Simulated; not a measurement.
# Relaxation around O on the H site in BaH₂

O on the H site in BaH₂, a crystal with space group Pnma: charge state −1, in a supercell of 48 atoms. The atoms were relaxed with PBEsol.

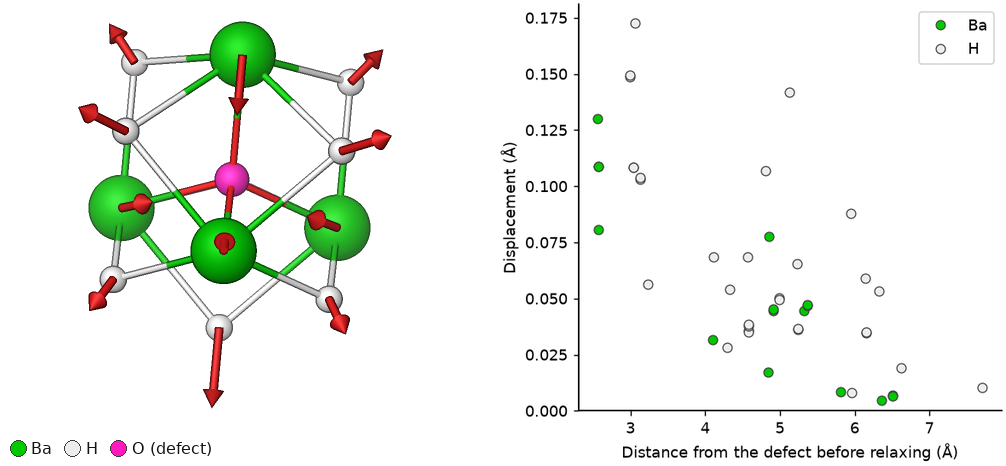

Left: the surroundings of the defect before relaxing, with arrows 9 times as long as the displacements. Right: how far each other atom moves.

The nearest neighbours of the O atom are four Ba. Their distance from it shrinks from 2.57 to 2.47 Å on average. The largest displacement of another atom is 0.17 Å; beyond 4.1 Å, half the shortest distance between a defect and its periodic image, no atom moves by more than 0.15 Å.

The run (relaxation of atoms, PBEsol, Ba16H31O, 48 atoms, charge -1, k-mesh 1×1×1, cutoff 420 eV) took 51 s on 2 threads of Arm Neoverse V1, shared host.
